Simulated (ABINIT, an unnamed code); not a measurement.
# Converging GW for ZrZnF6 (Fm-3m) in ABINIT

Wanted: a converged G0W0 gap of ZrZnF6 (Fm-3m), or an estimate of the limit.

Program: ABINIT 10.8.3. Level of theory: PBEsol and many-body steps on it, plane waves. Results are calculated unless marked as measured.

### 1. Starting point

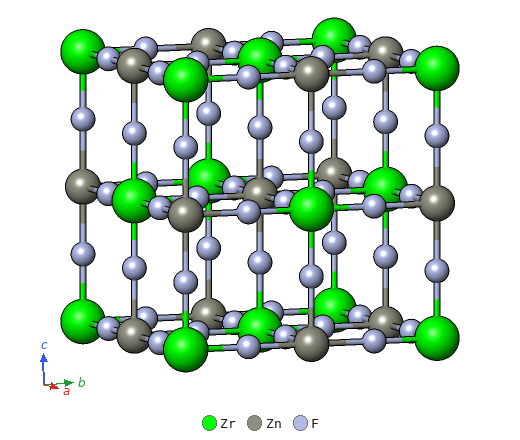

Start, viewed slightly off an axis; zirconium green, zinc grey, fluorine light blue. This picture shows the conventional cell, with its axes. Some periodic images of atoms are drawn too.

The cell and positions are those that the Materials Project relaxed with its own functionals (PBE, PBE+U or r2SCAN), kept fixed.

### 2. Empty states on the mesh, 2×2×2 mesh, 273 bands

This step: ABINIT 10.8.3; DFT, PBEsol, plane waves, norm-conserving pseudopotentials.

The sums over transitions need many empty states on a uniform mesh; this step solves for them.

Contents of run.abi:

```
acell 3*1.0 Angstrom
rprim 
  -0.000000000000 4.028896100000 4.028896100000
  4.028896100000 -0.000000000000 4.028896100000
  4.028896100000 4.028896100000 -0.000000000000
ntypat 3
znucl 40 30 9
natom 8
typat 1 2 3 3 3 3 3 3
xred 
  0.000000000000 0.000000000000 0.000000000000
  0.500000000000 0.500000000000 0.500000000000
  0.750139860000 0.249860140000 0.249860140000
  0.249860140000 0.750139860000 0.750139860000
  0.249860140000 0.750139860000 0.249860140000
  0.750139860000 0.249860140000 0.750139860000
  0.249860140000 0.249860140000 0.750139860000
  0.750139860000 0.750139860000 0.249860140000
pp_dirpath "pseudos"
pseudos "Zr.upf, Zn.upf, F.upf"
ecut 38
ngkpt 2 2 2
nshiftk 1
shiftk 0 0 0
kptopt 1
chksymbreak 0
iscf -2
irdden 1
istwfk *1
nband 273
nbdbuf 24
tolwfr 1e-09
nstep 60
prtvol 0
indata_prefix "in"
outdata_prefix "out"
tmpdata_prefix "tmp"
```

Command:

```bash
$ OMP_NUM_THREADS=1 mpirun -n 4 abinit run.abi > log
```

Numbers of over 12 decimals in the logs are rounded to 6 here.

Output:

```text
.Version 10.8.3 of ABINIT. v10.8.2 released Aug 2026.

 Symmetries : space group Fm -3 m (#225); Bravais cF (face-center cubic)
[... echo of the input left out ...]
== DATASET  1 ==================================================================
-   mpi_nproc: 4, omp_nthreads: 1 (-1 if OMP is not activated)
-    --> not optimal distribution: autoparal keyword recommended in input file <--

--- !DatasetInfo
iteration_state: {dtset: 1, }
dimensions: {natom: 8, nkpt: 3, mband: 273, nsppol: 1, nspinor: 1, nspden: 1, mpw: 9922, }
cutoff_energies: {ecut:  38.0, pawecutdg:  -1.0, }
[...]
2.93430    2.93430    2.95011    2.95011    2.95012    2.95754    2.96212    2.96226
   2.97001    2.97003    2.97014    2.97432    2.97469    2.97983    2.99307    2.99580
   2.99778
 prteigrs : prtvol=0 or 1, do not print more k-points.

== END DATASET(S) ==============================================================
================================================================================

 -outvars: echo values of variables after computation  --------
            nband         273
             nkpt           3
          spgroup         225
 [... the other variables as echoed above ...]

 Calculation completed.
```

Elapsed: 2.5 min, on 4 MPI ranks of Arm Neoverse V2, shared host; peak memory 0.46 GiB; 10 min of CPU time.

Numbers from this step:

| Quantity | Value |
| --- | --- |
| gap | 6.313 eV |
| k of the valence top | 0.5, 0, 0 |
| k of the conduction bottom | 0.5, 0, 0 |
| least direct gap | 6.313 eV |
| k points computed | 3 |
| lowest point of the top converged band, above the valence top | 79.3675 eV |

On this mesh the gap is 6.313 eV.

The density comes from a self-consistent run that is not shown.

### 3. Screening, 2×2×2 mesh, 63 bands, screening to 62.6 eV

The RPA dielectric matrix is built and inverted for each q.

This step: RPA screening on PBEsol, plane waves, norm-conserving pseudopotentials.

run.abi, as its differences from that of step 2:

```diff
@@ -26,10 +26,11 @@
 chksymbreak 0
-iscf -2
-irdden 1
 istwfk *1
-nband 273
-nbdbuf 24
-tolwfr 1e-09
-nstep 60
-prtvol 0
+occopt 1
+irdwfk 1
+optdriver 3
+nband 63
+ecuteps 2.3
+inclvkb 2
+awtr 1
+symchi 1
 indata_prefix "in"
```

Output:

```text
.Version 10.8.3 of ABINIT. v10.8.2 released Aug 2026.

 Symmetries : space group Fm -3 m (#225); Bravais cF (face-center cubic)
[... echo of the input left out ...]
== DATASET  1 ==================================================================
-   mpi_nproc: 4, omp_nthreads: 1 (-1 if OMP is not activated)

--- !DatasetInfo
iteration_state: {dtset: 1, }
dimensions: {natom: 8, nkpt: 3, mband: 63, nsppol: 1, nspinor: 1, nspden: 1, mpw: 9922, }
cutoff_energies: {ecut:  38.0, pawecutdg:  -1.0, }
electrons: {nelect:   7.40000000E+01, charge:   0.00000000E+00, occopt:   1.00000000E+00, tsmear:   1.00000000E-02, }

 SCREENING: Calculation of the susceptibility and dielectric matrices

 Based on a program developped by R.W. Godby, V. Olevano, G. Onida, and L. Reining.
 Incorporated in ABINIT by V. Olevano, G.-M. Rignanese, and M. Torrent.
.Using double precision arithmetic ; gwpc =  8

[... cell and pseudopotentials left out ...]
--------------------------------------------------------------------------------

 ==== K-mesh for the wavefunctions ====
 Number of points in the irreducible wedge :     3
[... list of points left out ...]
 Together with 48 symmetry operations and time-reversal symmetry
 yields     8 points in the full Brillouin Zone.

 ==== Q-mesh for the screening function ====
 Number of points in the irreducible wedge :     3
[... list of points left out ...]
 Together with 48 symmetry operations and time-reversal symmetry
 yields     8 points in the full Brillouin Zone.

 setmesh: FFT mesh size selected  =    40x   40x   40
          total number of points  =        64000

 vcoul_init : cutoff-mode = AUXILIARY_FUNCTION
 q-points for optical limit:   1
     1)      0.000010    0.000020    0.000030

- screening: taking advantage of time-reversal symmetry
- Maximum band index for partially occupied states nbvw = 37
- Remaining bands to be divided among processors   nbcw = 26
- Number of bands treated by each node ~6

 Number of electrons calculated from density =   74.0000; Expected =   74.0000
 average of density, n =  0.083839
 r_s =    1.4174
 omega_plasma =   27.9305 [eV]

 calculating chi0 at frequencies [eV] :
  1    0.000000E+00    0.000000E+00
  2    0.000000E+00    2.793052E+01

--------------------------------------------------------------------------------
  q-point number  1        q = ( 0.000000, 0.000000, 0.000000) [r.l.u.]
--------------------------------------------------------------------------------
[... chi0 elements left out ...]
 For q-point:  0.000010 0.000020 0.000030
  dielectric constant =   2.0528
  dielectric constant without local fields =   2.1661

  Average fulfillment of the sum rule on Im[epsilon] for q-point    1 :     14.99  [%]
[... wings left out ...]
  q-point number  2        q = ( 0.500000, 0.000000, 0.000000) [r.l.u.]
--------------------------------------------------------------------------------
[... chi0 elements left out ...]
  Average fulfillment of the sum rule on Im[epsilon] for q-point    2 :     19.60  [%]

 [... 1 further q-points ...]
```

It took 12 s on 4 MPI ranks; peak memory 1.4 GiB; 48 s of CPU time.

Numbers from this step:

```
ε∞ with local fields, on this mesh, along the program's q direction : 2.053
the same without local fields                                       : 2.166
plasma frequency                                                    : 27.93 eV
plane waves in the screening matrix                                 : 169
```

Local fields lower ε∞ by 5 %. On a Γ-centred mesh this coarse the value itself is usually too large, while a short band sum pulls it down.

### 4. 63 bands, 62.6 eV

The self-energy is evaluated for the states that the input lists, and the levels follow from it, in one-shot runs by the linearised quasiparticle equation.

This step: G0W0 on PBEsol, plane waves, norm-conserving pseudopotentials.

run.abi, as its differences from that of step 3:

```diff
@@ -29,8 +29,17 @@
 irdwfk 1
-optdriver 3
+optdriver 4
 nband 63
+gwcalctyp 0
+ecutsigx 38
+symsigma 1
+nkptgw 2
+kptgw 
+  0.5000000000 0.0000000000 0.0000000000
+  0.0000000000 0.0000000000 0.0000000000
+bdgw 
+  36 40
+  35 40
 ecuteps 2.3
-inclvkb 2
-awtr 1
-symchi 1
+irdscr 1
+ppmodel 1
 indata_prefix "in"
```

Output:

```text
.Version 10.8.3 of ABINIT. v10.8.2 released Aug 2026.

 Symmetries : space group Fm -3 m (#225); Bravais cF (face-center cubic)
[... echo of the input left out ...]
== DATASET  1 ==================================================================
-   mpi_nproc: 4, omp_nthreads: 1 (-1 if OMP is not activated)

--- !DatasetInfo
iteration_state: {dtset: 1, }
dimensions: {natom: 8, nkpt: 3, mband: 63, nsppol: 1, nspinor: 1, nspden: 1, mpw: 9922, }
cutoff_energies: {ecut:  38.0, pawecutdg:  -1.0, }
electrons: {nelect:   7.40000000E+01, charge:   0.00000000E+00, occopt:   1.00000000E+00, tsmear:   1.00000000E-02, }

 SIGMA: Calculation of the GW corrections

 Based on a program developped by R.W. Godby, V. Olevano, G. Onida, and L. Reining.
 Incorporated in ABINIT by V. Olevano, G.-M. Rignanese, and M. Torrent.
.Using double precision arithmetic ; gwpc =  8

[... cell and pseudopotentials left out ...]
--------------------------------------------------------------------------------

 ==== K-mesh for the wavefunctions ====
 Number of points in the irreducible wedge :     3
[... list of points left out ...]
 Together with 48 symmetry operations and time-reversal symmetry
 yields     8 points in the full Brillouin Zone.

 ==== Q-mesh for screening function ====
 Number of points in the irreducible wedge :     3
[... list of points left out ...]
 Together with 48 symmetry operations and time-reversal symmetry
 yields     8 points in the full Brillouin Zone.

 vcoul_init : cutoff-mode = AUXILIARY_FUNCTION
 q-points for optical limit:   1
     1)      0.000010    0.000020    0.000030
 setmesh: FFT mesh size selected  =    60x   60x   60
          total number of points  =       216000

 Number of electrons calculated from density =   74.0000; Expected =   74.0000
 average of density, n =  0.083839
 r_s =    1.4174
 omega_plasma =   27.9305 [eV]

 === KS Band Gaps ===
  >>>> For spin  1
   Minimum direct gap =   6.3132 [eV], located at k-point      :   0.5000  0.0000  0.0000
   Fundamental gap    =   6.3132 [eV], Top of valence bands at :   0.5000  0.0000  0.0000
                                       Bottom of conduction at :   0.5000  0.0000  0.0000
 SIGMA fundamental parameters:
 PLASMON POLE MODEL  1
 number of plane-waves for SigmaX                 9841
 number of plane-waves for SigmaC and W            169
 number of plane-waves for wavefunctions          9841
 number of bands                                    63
 number of independent spin polarizations            1
 number of spinorial components                      1
 number of k-points in IBZ                           3
 number of q-points in IBZ                           3
 number of symmetry operations                      48
 number of k-points in BZ                            8
 number of q-points in BZ                            8
 number of frequencies for dSigma/dE                 9
 frequency step for dSigma/dE [eV]                0.25
 number of omega for Sigma on real axis              0
 max omega for Sigma on real axis  [eV]           0.00
 zcut for avoiding poles [eV]                     0.10

 EPSILON^-1 parameters (SCR file):
 dimension of the eps^-1 matrix on file            169
 dimension of the eps^-1 matrix used               169
 number of plane-waves for wavefunctions          9841
 number of bands                                    63
 number of q-points in IBZ                           3
 number of frequencies                               2
 number of real frequencies                          1
 number of imag frequencies                          1

 matrix elements of self-energy operator (all in [eV])

 Perturbative Calculation

--- !SelfEnergy_ee
iteration_state: {dtset: 1, }
kpoint     : [   0.500,    0.000,    0.000, ]
spin       : 1
KS_gap     :    6.313
QP_gap     :   12.414
Delta_QP_KS:    6.101
data: !SigmaeeData |
     Band     E0 <VxcDFT>   SigX SigC(E0)      Z dSigC/dE  Sig(E)    E-E0       E
       36  -1.574 -28.751 -36.306   4.418   0.815  -0.227 -31.308  -2.557  -4.131
       37  -1.574 -28.751 -36.306   4.418   0.815  -0.227 -31.308  -2.557  -4.131
       38   4.739 -16.345  -9.898  -2.280   0.850  -0.176 -12.801   3.544   8.283
       39   4.840 -16.761 -10.298  -2.250   0.848  -0.179 -13.189   3.572   8.413
       40   4.840 -16.761 -10.298  -2.250   0.848  -0.179 -13.189   3.572   8.413

--- !SelfEnergy_ee
iteration_state: {dtset: 1, }
kpoint     : [   0.000,    0.000,    0.000, ]
spin       : 1
KS_gap     :    6.958
QP_gap     :   12.342
Delta_QP_KS:    5.384
data: !SigmaeeData |
     Band     E0 <VxcDFT>   SigX SigC(E0)      Z dSigC/dE  Sig(E)    E-E0       E
       35  -2.188 -22.782 -30.159   5.058   0.790  -0.266 -24.613  -1.831  -4.019
       36  -2.188 -22.782 -30.159   5.058   0.790  -0.266 -24.613  -1.831  -4.019
       37  -2.188 -22.782 -30.159   5.058   0.790  -0.266 -24.613  -1.831  -4.019
       38   4.770 -16.623 -10.168  -2.271   0.849  -0.178 -13.070   3.553   8.324
       39   4.770 -16.623 -10.168  -2.271   0.849  -0.178 -13.070   3.553   8.324
       40   4.770 -16.623 -10.168  -2.271   0.849  -0.178 -13.070   3.553   8.324

== END DATASET(S) ==============================================================
================================================================================

 -outvars: echo values of variables after computation  --------
           etotal      0.0000000000E+00
            nband          63
             nkpt           3
          spgroup         225
 [... the other variables as echoed above ...]

 Calculation completed.
```

Wall time 5.4 s (4 MPI ranks); peak memory 1.1 GiB; 21 s of CPU time.

This step gave:

* G0W0 gap on the points computed: 12.30 eV
* starting gap on the mesh: 6.313 eV
* k of the valence top: 0, 0, 0
* k of the conduction bottom: 0.5, 0, 0
* Z at the valence top: 0.79
* Z at the conduction bottom: 0.85
* least direct G0W0 gap on the computed points: 12.34 eV

The gap on the mesh goes from 6.31 eV to 12.30 eV, a correction of +5.99 eV.

### 5. Screening, 2×2×2 mesh, 123 bands, screening to 114.3 eV

This step: RPA screening on PBEsol, plane waves, norm-conserving pseudopotentials.

run.abi, as its differences from that of step 4:

```diff
@@ -29,17 +29,8 @@
 irdwfk 1
-optdriver 4
-nband 63
-gwcalctyp 0
-ecutsigx 38
-symsigma 1
-nkptgw 2
-kptgw 
-  0.5000000000 0.0000000000 0.0000000000
-  0.0000000000 0.0000000000 0.0000000000
-bdgw 
-  36 40
-  35 40
-ecuteps 2.3
-irdscr 1
-ppmodel 1
+optdriver 3
+nband 123
+ecuteps 4.2
+inclvkb 2
+awtr 1
+symchi 1
 indata_prefix "in"
```

Output:

```text
.Version 10.8.3 of ABINIT. v10.8.2 released Aug 2026.

 Symmetries : space group Fm -3 m (#225); Bravais cF (face-center cubic)
[... echo of the input left out ...]
== DATASET  1 ==================================================================
-   mpi_nproc: 4, omp_nthreads: 1 (-1 if OMP is not activated)

--- !DatasetInfo
iteration_state: {dtset: 1, }
dimensions: {natom: 8, nkpt: 3, mband: 123, nsppol: 1, nspinor: 1, nspden: 1, mpw: 9922, }
cutoff_energies: {ecut:  38.0, pawecutdg:  -1.0, }
electrons: {nelect:   7.40000000E+01, charge:   0.00000000E+00, occopt:   1.00000000E+00, tsmear:   1.00000000E-02, }

 SCREENING: Calculation of the susceptibility and dielectric matrices

 Based on a program developped by R.W. Godby, V. Olevano, G. Onida, and L. Reining.
 Incorporated in ABINIT by V. Olevano, G.-M. Rignanese, and M. Torrent.
.Using double precision arithmetic ; gwpc =  8

[... cell and pseudopotentials left out ...]
--------------------------------------------------------------------------------

 ==== K-mesh for the wavefunctions ====
 Number of points in the irreducible wedge :     3
[... list of points left out ...]
 Together with 48 symmetry operations and time-reversal symmetry
 yields     8 points in the full Brillouin Zone.

 ==== Q-mesh for the screening function ====
 Number of points in the irreducible wedge :     3
[... list of points left out ...]
 Together with 48 symmetry operations and time-reversal symmetry
 yields     8 points in the full Brillouin Zone.

 setmesh: FFT mesh size selected  =    40x   40x   40
          total number of points  =        64000

 vcoul_init : cutoff-mode = AUXILIARY_FUNCTION
 q-points for optical limit:   1
     1)      0.000010    0.000020    0.000030

- screening: taking advantage of time-reversal symmetry
- Maximum band index for partially occupied states nbvw = 37
- Remaining bands to be divided among processors   nbcw = 86
- Number of bands treated by each node ~21

 Number of electrons calculated from density =   74.0000; Expected =   74.0000
 average of density, n =  0.083839
 r_s =    1.4174
 omega_plasma =   27.9305 [eV]

 calculating chi0 at frequencies [eV] :
  1    0.000000E+00    0.000000E+00
  2    0.000000E+00    2.793052E+01

--------------------------------------------------------------------------------
  q-point number  1        q = ( 0.000000, 0.000000, 0.000000) [r.l.u.]
--------------------------------------------------------------------------------
[... chi0 elements left out ...]
 For q-point:  0.000010 0.000020 0.000030
  dielectric constant =   2.1577
  dielectric constant without local fields =   2.3176

  Average fulfillment of the sum rule on Im[epsilon] for q-point    1 :     33.82  [%]
[... wings left out ...]
  q-point number  2        q = ( 0.500000, 0.000000, 0.000000) [r.l.u.]
--------------------------------------------------------------------------------
[... chi0 elements left out ...]
  Average fulfillment of the sum rule on Im[epsilon] for q-point    2 :     38.88  [%]

 [... 1 further q-points ...]
```

Elapsed: 33 s, on 4 MPI ranks; peak memory 1.6 GiB; 2.2 min of CPU time.

This step gave:

```
ε∞ with local fields, on this mesh, along the program's q direction : 2.158
the same without local fields                                       : 2.318
plasma frequency                                                    : 27.93 eV
plane waves in the screening matrix                                 : 339
```

(Part 1 of 2 ends here.)

[Paths, hosts, dates, memory and timing lines, banners, echoed tables and standing remarks are left out of the program output.]

[Logs are printed without paths, hosts, clocks, repeated set-up lines and the standing remarks that a program may print on its own settings, such as how far it seeks lower states.]

[Runs of the session that timed out or met a known fault of the program may be left out.]

[Hosts, paths, dates, database ids (printed as entryN), source tags and the programs' standing remarks are cut or masked in the printed files.]

[G0W0 gaps are taken among the corrected bands and points alone; a level outside them can change the order at an edge.]

[Where the unnamed code stands beside ABINIT at settings called matched, ABINIT's density can come from a denser mesh and the files from another edition; pairs whose starting gaps differed by over 0.03 eV were left out, so agreement reads better than it is.]
